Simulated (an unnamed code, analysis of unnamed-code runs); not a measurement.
# A hop of Li in LiPF6 (R-3), charge +1, part 2 of 5

Wanted: path and barrier of a jump of Li in LiPF6 (R-3) at charge +1. The case: Li_i by the interstitialcy path, in a cell of 64 host atoms with 1 Li put in.

unnamed code; plane-wave PAW DFT, r2SCAN; nudged elastic band between two relaxed defect structures at fixed charge in a uniform background.

So far: The structure; Relaxation of the start point, charge +1.

### 3. Relaxation of the end point, charge +1

Level of this step: plane-wave PAW DFT, r2SCAN; relaxation of all atoms of a defect supercell at fixed charge in a uniform background (unnamed code).

The end point is relaxed in the same cell and settings, so that the two energies compare. Atoms more than 3.2 Å from the middle of the hop start where the first relaxation left them, the nearer ones on or close to their ideal places, with small random displacements.

Contents of qp1.end/input.yaml:

```yaml
crystal:
  lattice:
    - [4.84217186, 2.79562926, 8.42567687]
    - [-4.84217186, 2.79562926, 8.42567687]
    - [0.0, -5.59125843, 8.42567691]
  atoms:
    - { symbol: Li, position: [0.2454384, 0.24592379, 0.24650624] }
    - { symbol: P, position: [-0.00167959, -0.00120187, -0.00061716] }
    - { symbol: F, position: [0.33917975, 0.44130876, 0.10884832] }
[... 7 atom lines left out ...]
    - { symbol: F, position: [0.33917975, 0.44130876, 0.60884832] }
[... 8 atom lines left out ...]
    - { symbol: F, position: [0.44130876, 0.60884832, 0.33917975] }
    - { symbol: F, position: [0.10884832, 0.83917975, 0.44130876] }
[... 1 atom line left out ...]
    - { symbol: F, position: [0.39115168, 0.66082025, 0.05869124] }
    - { symbol: F, position: [0.16082025, 0.55869124, 0.39115168] }
[... 1 atom line left out ...]
    - { symbol: P, position: [0.0, 0.5, 0.5] }
[... 10 atom lines left out ...]
    - { symbol: F, position: [0.60884832, 0.33917975, 0.44130876] }
    - { symbol: F, position: [0.55869124, 0.39115168, 0.16082025] }
[... 11 atom lines left out ...]
    - { symbol: P, position: [0.5, 0.5, 0.0] }
[... 7 atom lines left out ...]
    - { symbol: P, position: [0.5, 0.5, 0.5] }
[... 6 atom lines left out ...]
    - { symbol: Li, position: [0.25, 0.75, 0.25] }
total_charge: 1
basis:
  ecutwfc: 500
  xc_grid: 2
hamiltonian:
  xc: r2scan
kpoints:
  mp_grid: { grid: [1, 1, 1], shift: [0.25, 0.25, 0.25] }
scf:
  occupations: { method: fixed }
  max_iter: 100
output:
  forces: true
relax:
  f_tol: 0.015
  max_steps: 70
  random_displacement: { amplitude: 0.01, seed: 1923 }
```

Command:

```sh
> dft run input.yaml --threads 8 --pin off --max-ram 14131MiB --backend cpu --events-out ev --progress --plain --runs-dir out
```

Numbers of over 12 decimals in the logs are rounded to 6 here.

The log of the run:

```text
[...]
Crystal: 65 atoms, lattice volume = 684.346 Å³
Basis set: ecut = 500 eV, 17359 PW (Γ), exchange–correlation on 150×150×150 points (8 copies of the dense FFT grid, shifted against one another)
Bands: 266, of which v1, the nominal top of the filled ones, is band 201 counted from 1 (200 counted from 0)
Symmetry: 1 space group operations
k-points: 1
[...]
SCF iter   1: F=—  HF=-46842.173698 eV  |F-HF|=—  |Δ(HF+E_count)|=         —  Δρ=1.43e-2  dr2=1.14e0  dr2_τ=3.53e0  ethr=1.77e-3  ⟨swp⟩=6.0  Hψ=970  notcnv=0  defer=63
[...]
SCF iter   6: F=-46843.420553 eV  HF=-46843.420550 eV  |F-HF|=2.15e-6  |Δ(HF+E_count)|=   2.93e-6  Δρ=3.09e-5  dr2=4.02e-6  dr2_τ=6.68e-7  ethr=1.40e-9  ⟨swp⟩=4.0  Hψ=1035  notcnv=0
SCF 1 converged in 6 iterations: F = -46843.420553 eV  dr2 = 4.02e-6
[...]
atom  65  Li     0.00035702    -0.00114162     0.00191896
  max |Σ_I F_I| component: 1.31e-3 eV/Å
--- Relaxed structure (6 steps of the walk, 6 accepted, 0 SCFs on fresh bases) ---
  F+E_penalty+E_count = -46844.91703846 eV   max|allowed force component| = 1.121e-2 eV/Å
  atoms:
    - { symbol: Li, position: [0.253849, 0.253267, 0.254178] }
    - { symbol: P, position: [-0.000504, -0.001240, -0.000204] }
    - { symbol: F, position: [0.336440, 0.444176, 0.106077] }
    [... 7 atoms left out ...]
    - { symbol: F, position: [0.336610, 0.446739, 0.607606] }
    [... 8 atoms left out ...]
    - { symbol: F, position: [0.447477, 0.606580, 0.336880] }
    - { symbol: F, position: [0.111718, 0.838154, 0.439483] }
    [... 1 atom left out ...]
    - { symbol: F, position: [0.389435, 0.662663, 0.056569] }
    - { symbol: F, position: [0.163251, 0.551686, 0.393729] }
    [... 12 atoms left out ...]
    - { symbol: F, position: [0.607342, 0.335864, 0.447739] }
    - { symbol: F, position: [0.552533, 0.392655, 0.163509] }
    [... 19 atoms left out ...]
    - { symbol: P, position: [0.500995, 0.500239, 0.501255] }
    [... 6 atoms left out ...]
    - { symbol: Li, position: [0.261026, 0.723922, 0.258793] }
[key lines of the parts left out:]
SCF converged after 2 iterations
Free energy (F): -46844.917038 eV
Fermi energy:    -0.190533 eV
```

Wall time 28 s (8 threads of Arm Neoverse V2, shared host); peak memory 1.6 GiB; 3.4 min of CPU time.

The steps of the relaxation:

```
step  energy less that of the first step (eV)  largest force component (eV/Å)
   1                                   0.0000                          4.3727
   2                                  -0.7536                          2.9882
   3                                  -1.4369                          0.2900
   4                                  -1.4950                          0.1389
   5                                  -1.4965                          0.0112
   6                                  -1.4965                          0.0112
```

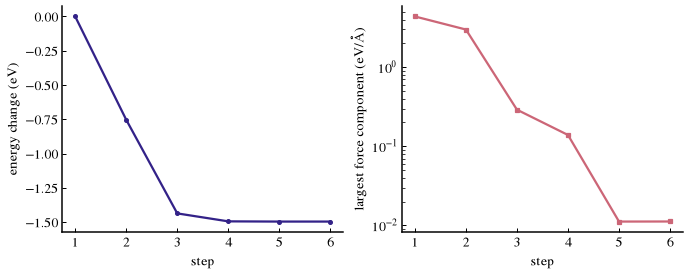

Energy and largest force along the relaxation.

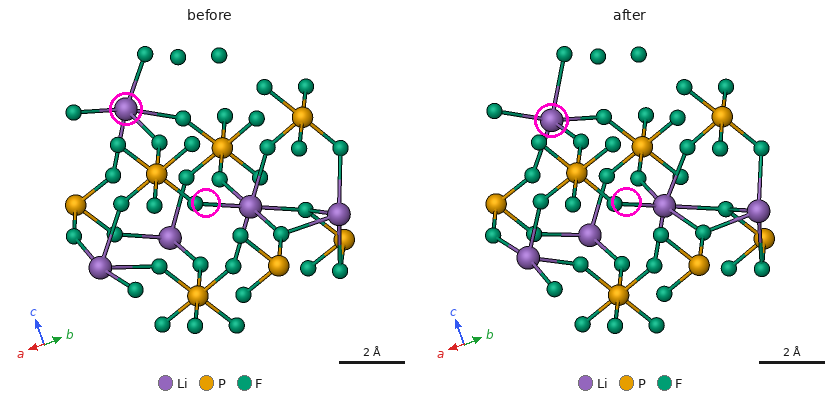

Before and after: the atoms that start within 5 Å of the centre. Li9, which moves most, is ringed if it is among them. A ring with no atom in it marks the middle of the ideal hop. Bonds to atoms that aren't drawn are left out.

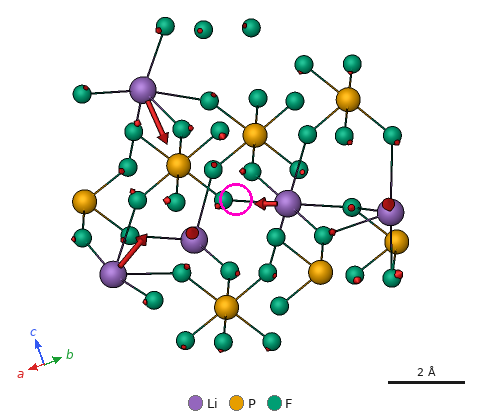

Displacements in the relaxation from the typed sites near the centre, exaggerated; the longest in the cell stands for 0.41 Å. A ring marks the middle of the ideal hop wherever no atom is near it. Bonds to atoms that aren't drawn are left out.

The atoms that moved most (Å, from the sites as typed, ahead of the random displacement):

```
atom      dx      dy      dz  length
 Li9  -0.019   0.394  -0.097   0.406
Li33  -0.324  -0.215  -0.096   0.401
Li17   0.003  -0.003   0.221   0.221
Li65   0.178  -0.091  -0.053   0.207
 Li1   0.004   0.002   0.197   0.197
Li25   0.088   0.066   0.011   0.111
Li49   0.018  -0.104   0.011   0.106
Li41  -0.093   0.042   0.010   0.102
```

Neighbours of Li65 at the end:

```
atom  distance (Å)
 F24         1.924
 F20         1.939
 F23         1.969
 F21         2.089
 F22         2.132
 F19         2.176
Li17         3.071
 F38         3.251
 F11         3.283
```

Read from the output:

```
free energy                                                                                       : -46844.9170 eV
r.m.s. move of the farther half of the atoms                                                      : 0.03585 Å
largest move from the ideal geometry of this structure, a common shift of the far atoms taken out : 0.2299 Å
```

The relaxation gained 1.496 eV and ended with a largest force component of 0.011 eV/Å. The end lies within 1 meV of the start.

[end of part 2 of 5]

[Logs are printed without paths, hosts, clocks, repeated set-up lines and the standing remarks that a program may print on its own settings, such as how far it seeks lower states.]

[Hosts, paths, dates, database ids (printed as entryN), source tags and the programs' standing remarks are cut or masked in the printed files.]
